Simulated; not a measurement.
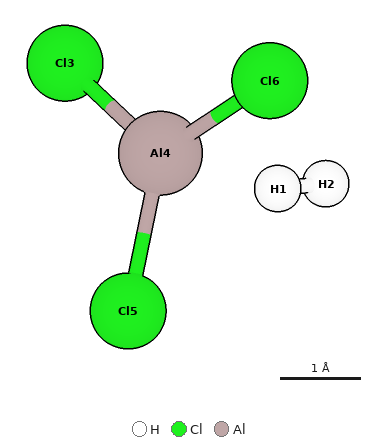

Figure 1. The input geometry (ball-and-stick view, seen at an oblique angle; atoms are numbered from 1 in the order of the input). Sticks mark near contacts.

Geometry relaxation of AlH$_{2}$Cl$_{3}$

AlH$_{2}$Cl$_{3}$, SMILES [H][H].Cl[Al](Cl)Cl, computed with RKS PBE-D4/def2-SVP.

Figures and captions count atoms from 1; the log counts them from 0 in places.

Input
```yaml
crystal:
  periodic: [false, false, false]
  atoms:
    - {symbol: H, position_ang: [0.202000, 0.245400, -1.398500]}
    - {symbol: H, position_ang: [0.080900, 0.483100, -2.179400]}
    - {symbol: Cl, position_ang: [-1.288600, -1.757600, 0.493600]}
    - {symbol: Al, position_ang: [-0.062400, -0.165400, 0.809100]}
    - {symbol: Cl, position_ang: [1.937100, -0.460700, 1.062100]}
    - {symbol: Cl, position_ang: [-0.869000, 1.655100, 1.213100]}
basis:
  gaussian: {orbitals: def2-SVP}
hamiltonian: {xc: pbe, dispersion: d4}
relax: {f_tol: 0.03, max_steps: 250}
```

Run on 4 threads of Arm Neoverse V2, 23 GiB of memory available, shared host.

Launched with:
```bash
dft run in.yaml --threads 4 --pin off --events-out ev --progress --plain --max-ram 9574MiB
```

The program's output
```
Functional definition: PBE
  name "PBE"
  cite "Perdew, Burke & Ernzerhof, Phys. Rev. Lett. 77, 3865 (1996) doi:10.1103/PhysRevLett.77.3865"
  parent pbe
  parameter kappa = 0.804
  parameter beta = 0.06672455060314922
  exchange = pbe_x(kappa = kappa, mu = beta*pi^2/3)
  correlation = pbe_c(beta = beta)
894 factors; their error is unknown
mean field evaluation 1: about -44167.9794 eV, gradient 2.0e1 eV
mean field evaluation 2: about -44167.9066 eV, gradient 2.1e1 eV
mean field evaluation 4: about -44168.9764 eV, gradient 7.8e-1 eV
mean field evaluation 8: about -44168.9241 eV, gradient 4.9e-3 eV
mean field -44168.92412955 eV, -1623.1780229888 hartree, gradient 5.8e-5 eV, S^2 0.000000; 0 other end points of the search recorded, 0 dependent functions left out
the calculation of the forces begins
reference -44168.92416408 eV, -1623.1780242577 hartree; 33, 33 occupied and 49, 49 virtual orbitals, 894 factors
relax step   1: F+E_penalty+E_count = -44169.10614639 eV  Δ(F+E_penalty+E_count) = +0.000e0 eV  max|allowed force component| = 1.498e0 eV/Å  Δτ_max = 0.0000 Å  (21 SCF iters, accepted)
these checks for a lower state are left out or cut short: starts, cluster_reference, orbital_swaps, neighbouring_geometries, increment
894 factors; their error is unknown
mean field evaluation 16: about -44169.1178 eV, gradient 1.6e-1 eV
mean field -44169.11798597 eV, -1623.1851470810 hartree, gradient 1.2e-5 eV, S^2 0.000000; 0 other end points of the search recorded, 0 dependent functions left out
[... from here on the field's lines of each further geometry are left out, up to the last ...]
relax step   2: F+E_penalty+E_count = -44169.28820515 eV  Δ(F+E_penalty+E_count) = -1.821e-1 eV  max|allowed force component| = 2.288e-1 eV/Å  Δτ_max = 0.1896 Å  (26 SCF iters, accepted)
relax step   3: F+E_penalty+E_count = -44169.30848315 eV  Δ(F+E_penalty+E_count) = -2.028e-2 eV  max|allowed force component| = 3.075e-1 eV/Å  Δτ_max = 0.1020 Å  (23 SCF iters, accepted)
relax step   4: F+E_penalty+E_count = -44169.28500044 eV  Δ(F+E_penalty+E_count) = +2.348e-2 eV  max|allowed force component| = 1.138e0 eV/Å  Δτ_max = 0.1955 Å  (24 SCF iters, rejected (line search))
relax step   5: F+E_penalty+E_count = -44169.32714211 eV  Δ(F+E_penalty+E_count) = -1.866e-2 eV  max|allowed force component| = 3.069e-1 eV/Å  Δτ_max = 0.0976 Å  (22 SCF iters, accepted)
relax step   6: F+E_penalty+E_count = -44169.34505707 eV  Δ(F+E_penalty+E_count) = -1.791e-2 eV  max|allowed force component| = 5.019e-1 eV/Å  Δτ_max = 0.0974 Å  (25 SCF iters, accepted)
relax step   7: F+E_penalty+E_count = -44169.35448342 eV  Δ(F+E_penalty+E_count) = -9.426e-3 eV  max|allowed force component| = 4.539e-1 eV/Å  Δτ_max = 0.0689 Å  (24 SCF iters, accepted)
relax step   8: F+E_penalty+E_count = -44169.38091226 eV  Δ(F+E_penalty+E_count) = -2.643e-2 eV  max|allowed force component| = 5.006e-1 eV/Å  Δτ_max = 0.1936 Å  (24 SCF iters, accepted)
relax step   9: F+E_penalty+E_count = -44169.41671932 eV  Δ(F+E_penalty+E_count) = -3.581e-2 eV  max|allowed force component| = 1.338e-1 eV/Å  Δτ_max = 0.1999 Å  (24 SCF iters, accepted)
relax step  10: F+E_penalty+E_count = -44169.42551795 eV  Δ(F+E_penalty+E_count) = -8.799e-3 eV  max|allowed force component| = 8.627e-2 eV/Å  Δτ_max = 0.0665 Å  (25 SCF iters, accepted)
relax step  11: F+E_penalty+E_count = -44169.43417667 eV  Δ(F+E_penalty+E_count) = -8.659e-3 eV  max|allowed force component| = 1.496e-1 eV/Å  Δτ_max = 0.1978 Å  (25 SCF iters, accepted)
relax step  12: F+E_penalty+E_count = -44169.44010173 eV  Δ(F+E_penalty+E_count) = -5.925e-3 eV  max|allowed force component| = 3.949e-2 eV/Å  Δτ_max = 0.0567 Å  (26 SCF iters, accepted)
the calculation of the forces begins
reference -44169.26097432 eV, -1623.1904018060 hartree; 33, 33 occupied and 49, 49 virtual orbitals, 894 factors
relax step  13: F+E_penalty+E_count = -44169.44090203 eV  Δ(F+E_penalty+E_count) = -8.003e-4 eV  max|allowed force component| = 5.200e-3 eV/Å  Δτ_max = 0.0262 Å  (24 SCF iters, accepted)
894 factors; their error is unknown
mean field evaluation 96: about -44168.2992 eV, gradient 2.0e1 eV
```

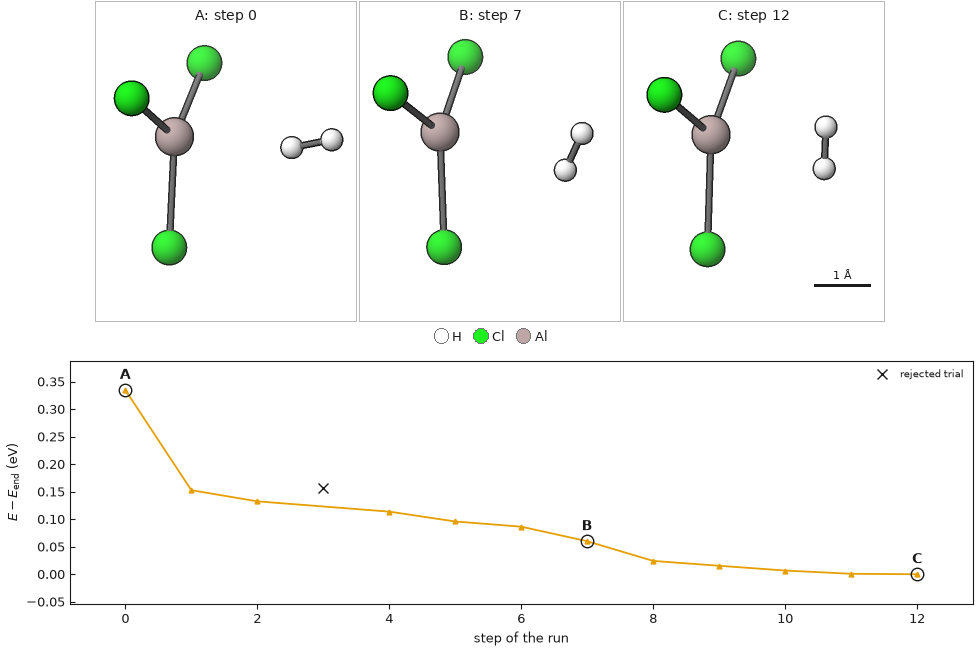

Figure 2. Frames of the relaxation (ball-and-stick view, seen at a tilt) above the curves, on which the letters mark them (the first geometry is step 0 here and step 1 in the log).

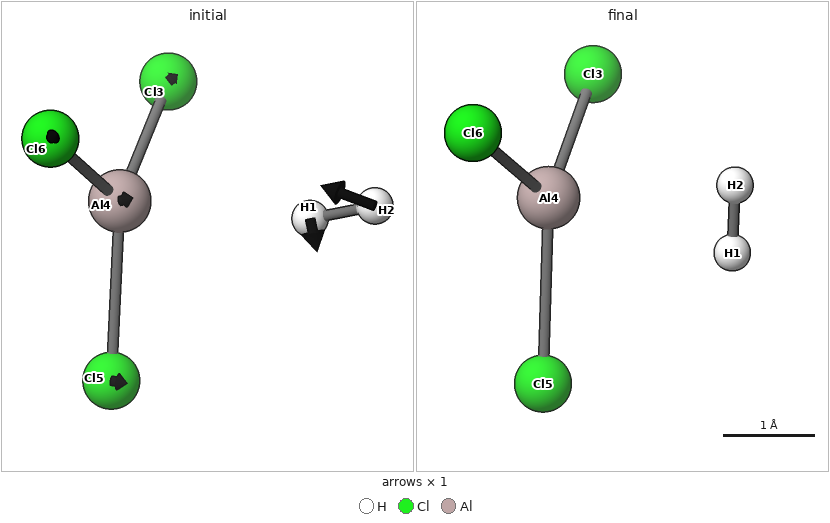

Figure 3. Before (left) and after (right) the relaxation, at one scale (ball-and-stick view, seen at a tilt). The black arrows give the displacements, at true length. The atom that moves furthest after the best rigid fit is H2 (0.68 Å). By element the largest moves are H 0.68 Å, Cl 0.20 Å, Al 0.17 Å. Distances before and after: Al4–Cl6 2.032 → 2.100 Å, Al4–Cl5 2.037 → 2.104 Å, H1–H2 0.825 → 0.777 Å. Over 12 geometry steps the energy falls by 0.335 eV. The largest force component goes from 1.5 to 0.0052 eV/Å. The line search rejected the trial step at point 3 (counted from 0) and went back. (Atoms are counted from 1 in the order of the input.)

```
mean field -44169.26094084 eV, -1623.1904005754 hartree, gradient 1.0e-5 eV, S^2 0.000000; 1 other end points of the search recorded, 0 dependent functions left out
the calculation of the forces begins
reference -44169.26097432 eV, -1623.1904018060 hartree; 33, 33 occupied and 49, 49 virtual orbitals, 894 factors
Total energy: -44169.44093552 eV, -1623.1970152579 hartree
Atom 0 at     0.570634     0.219276    -1.459400 Å, force     0.001775    -0.000535     0.002229 eV/Å
Atom 1 at    -0.184139     0.380352    -1.552092 Å, force    -0.002242     0.000816    -0.001911 eV/Å
Atom 2 at    -1.358700    -1.780163     0.395776 Å, force    -0.000485     0.000338    -0.001740 eV/Å
Atom 3 at    -0.087841    -0.128019     0.645361 Å, force    -0.001837    -0.001207     0.005200 eV/Å
Atom 4 at     1.984510    -0.430259     0.851919 Å, force     0.002696     0.000339    -0.001757 eV/Å
Atom 5 at    -0.924464     1.738713     1.118436 Å, force     0.000092     0.000248    -0.002021 eV/Å
Dipole moment:     0.045593     0.063745    -0.320229 e Å
```

Trajectory as extended XYZ (Å, eV, eV/Å), 13 frames, from step=1 to step=13
```
6
Properties=species:S:1:pos:R:3:forces:R:3 step=1 energy=-44169.10615
H     0.2020    0.2454   -1.3985   -0.0958   0.3973  -1.4978
H     0.0809    0.4831   -2.1794    0.1624  -0.3900   1.3561
Cl   -1.2886   -1.7576    0.4936   -0.7443  -0.9892  -0.2423
Al   -0.0624   -0.1654    0.8091    0.0072  -0.0489   0.0869
Cl    1.9371   -0.4607    1.0621    1.1840  -0.1653   0.0704
Cl   -0.8690    1.6551    1.2131   -0.5134   1.1961   0.2267
6
Properties=species:S:1:pos:R:3:forces:R:3 step=2 energy=-44169.28820
H     0.2696    0.2596   -1.5751    0.1118  -0.0399  -0.0171
H     0.0921    0.5046   -2.2817   -0.0656   0.0262   0.0095
Cl   -1.3435   -1.8309    0.5471    0.1107   0.1708   0.0206
Al   -0.0921   -0.1791    0.9174    0.0039  -0.0252   0.0993
Cl    1.9886   -0.4721    1.0811   -0.2288   0.0455  -0.0629
Cl   -0.9147    1.7177    1.3113    0.0679  -0.1774  -0.0493
6
Properties=species:S:1:pos:R:3:forces:R:3 step=3 energy=-44169.30848
H     0.3586    0.2365   -1.6193    0.0135   0.0756  -0.2924
H     0.0718    0.5166   -2.2867    0.0388  -0.0927   0.3075
Cl   -1.3574   -1.8227    0.5697    0.0248   0.0476   0.0223
Al   -0.1110   -0.1814    0.9532    0.0020   0.0013  -0.0106
Cl    1.9684   -0.4568    1.0393   -0.0897   0.0178  -0.0298
Cl   -0.9304    1.7077    1.3439    0.0107  -0.0497   0.0030
6
Properties=species:S:1:pos:R:3:forces:R:3 step=4 energy=-44169.28500 accepted=F
H     0.5384    0.1940   -1.6831   -0.9812   0.6499  -1.0614
H    -0.0090    0.5318   -2.2190    1.0185  -0.6690   1.1384
Cl   -1.3793   -1.8184    0.6004   -0.0381  -0.0226  -0.0122
Al   -0.1368   -0.1705    0.9359    0.0038   0.0001  -0.0143
Cl    1.9400   -0.4392    0.9840    0.0227   0.0064  -0.0437
Cl   -0.9534    1.7022    1.3818   -0.0258   0.0351  -0.0067
6
Properties=species:S:1:pos:R:3:forces:R:3 step=5 energy=-44169.32714
H     0.4495    0.2393   -1.6079   -0.0106   0.0825  -0.2785
H     0.0714    0.5034   -2.2355    0.0591  -0.0979   0.3069
Cl   -1.3837   -1.8283    0.6016    0.0198   0.0389   0.0258
Al   -0.1349   -0.1798    0.9406    0.0157   0.0037  -0.0506
Cl    1.9495   -0.4392    0.9451   -0.0906   0.0129  -0.0125
Cl   -0.9518    1.7044    1.3562    0.0066  -0.0402   0.0090
6
Properties=species:S:1:pos:R:3:forces:R:3 step=6 energy=-44169.34506
H     0.5440    0.2384   -1.6313   -0.2922   0.1873  -0.4416
H     0.0290    0.4934   -2.1733    0.3224  -0.2042   0.5019
Cl   -1.3978   -1.8302    0.6185    0.0207   0.0483  -0.0013
Al   -0.1483   -0.1726    0.9098    0.0186  -0.0083  -0.0110
Cl    1.9367   -0.4321    0.9094   -0.0765   0.0143  -0.0270
Cl   -0.9636    1.7031    1.3668    0.0070  -0.0375  -0.0211
6
Properties=species:S:1:pos:R:3:forces:R:3 step=7 energy=-44169.35448
H     0.5539    0.2284   -1.5865   -0.2703   0.1703  -0.3964
H     0.0175    0.4808   -2.1065    0.2925  -0.1851   0.4539
Cl   -1.3975   -1.8250    0.5977    0.0155   0.0385  -0.0013
Al   -0.1475   -0.1661    0.8780    0.0109  -0.0027  -0.0282
Cl    1.9375   -0.4247    0.8729   -0.0536   0.0077  -0.0102
Cl   -0.9638    1.7065    1.3445    0.0050  -0.0286  -0.0177
6
Properties=species:S:1:pos:R:3:forces:R:3 step=8 energy=-44169.38091
H     0.6074    0.2187   -1.5498   -0.5006   0.1954  -0.3276
H    -0.0522    0.4510   -1.9284    0.4853  -0.2140   0.4319
Cl   -1.3949   -1.8108    0.5615   -0.0045   0.0085  -0.0580
Al   -0.1405   -0.1463    0.7744    0.0376  -0.0192   0.0432
Cl    1.9424   -0.4207    0.8440   -0.0146   0.0070  -0.0308
Cl   -0.9622    1.7080    1.2983   -0.0032   0.0223  -0.0588
6
Properties=species:S:1:pos:R:3:forces:R:3 step=9 energy=-44169.41672
H     0.6011    0.2376   -1.5832   -0.1338   0.0248   0.0184
H    -0.1362    0.4217   -1.7494    0.1119  -0.0484   0.1070
Cl   -1.3764   -1.7997    0.4858    0.0045   0.0152  -0.0220
Al   -0.1130   -0.1473    0.7498    0.0518   0.0053  -0.0600
Cl    1.9654   -0.4364    0.8890   -0.0371   0.0080  -0.0162
Cl   -0.9409    1.7239    1.2080    0.0026  -0.0049  -0.0273
6
Properties=species:S:1:pos:R:3:forces:R:3 step=10 energy=-44169.42552
H     0.5885    0.2391   -1.5671   -0.0343  -0.0041   0.0494
H    -0.1579    0.4090   -1.6879    0.0174  -0.0188   0.0667
Cl   -1.3690   -1.7925    0.4555    0.0043   0.0052  -0.0103
Al   -0.1009   -0.1451    0.7308    0.0067   0.0181  -0.0863
Cl    1.9731   -0.4384    0.8929    0.0015   0.0018  -0.0076
Cl   -0.9337    1.7278    1.1757    0.0043  -0.0021  -0.0119
6
Properties=species:S:1:pos:R:3:forces:R:3 step=11 energy=-44169.43418
H     0.5572    0.2107   -1.4086    0.0617   0.0002  -0.0554
H    -0.1987    0.3716   -1.4979   -0.0318   0.0190  -0.0556
Cl   -1.3487   -1.7769    0.3737   -0.0221  -0.0156  -0.0146
Al   -0.0800   -0.1192    0.5956   -0.0600  -0.0234   0.1496
Cl    1.9848   -0.4281    0.8424    0.0708  -0.0056  -0.0186
Cl   -0.9146    1.7417    1.0949   -0.0186   0.0253  -0.0054
6
Properties=species:S:1:pos:R:3:forces:R:3 step=12 energy=-44169.44010
H     0.5772    0.2134   -1.4418    0.0119   0.0004  -0.0072
H    -0.1752    0.3785   -1.5429   -0.0262   0.0069  -0.0144
Cl   -1.3643   -1.7792    0.3926    0.0105   0.0068   0.0170
Al   -0.0923   -0.1283    0.6502    0.0071   0.0059  -0.0395
Cl    1.9853   -0.4249    0.8263   -0.0118  -0.0051   0.0322
Cl   -0.9306    1.7403    1.1156    0.0085  -0.0148   0.0118
6
Properties=species:S:1:pos:R:3:forces:R:3 step=13 energy=-44169.44090
H     0.5706    0.2193   -1.4594    0.0018  -0.0005   0.0022
H    -0.1841    0.3804   -1.5521   -0.0022   0.0008  -0.0019
Cl   -1.3587   -1.7802    0.3958   -0.0005   0.0003  -0.0017
Al   -0.0878   -0.1280    0.6454   -0.0018  -0.0012   0.0052
Cl    1.9845   -0.4303    0.8519    0.0027   0.0003  -0.0018
Cl   -0.9245    1.7387    1.1184    0.0001   0.0002  -0.0020
```

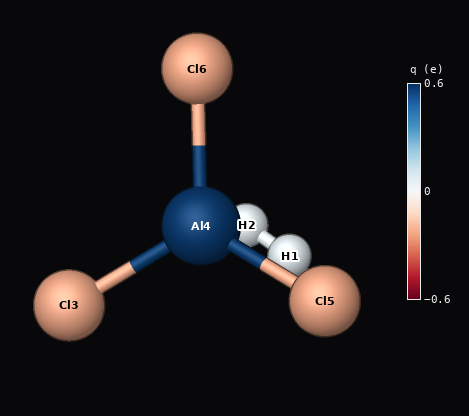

Figure 4. Mulliken charges, as the colour of each atom (ball-and-stick view, seen at a tilt; atoms are numbered from 1 in the order of the input; Mulliken charges depend strongly on the basis). By element: H +0.05 to +0.06, Cl −0.23 to −0.22 and Al +0.58 e.

Summary

| quantity | value |
| --- | --- |
| outcome | converged |
| total energy | −44169.4409 eV |
| mean-field energy | −44169.2610 eV |
| dispersion energy | −0.1800 eV |
| SCF solution under orbital rotations | stable |
| largest force (length of the vector) at the end | 0.006 eV/Å |
| dipole moment | 1.58 D |
| wall time | 7.5 s (CPU time 26 s) |
| peak memory | 0.15 GiB |
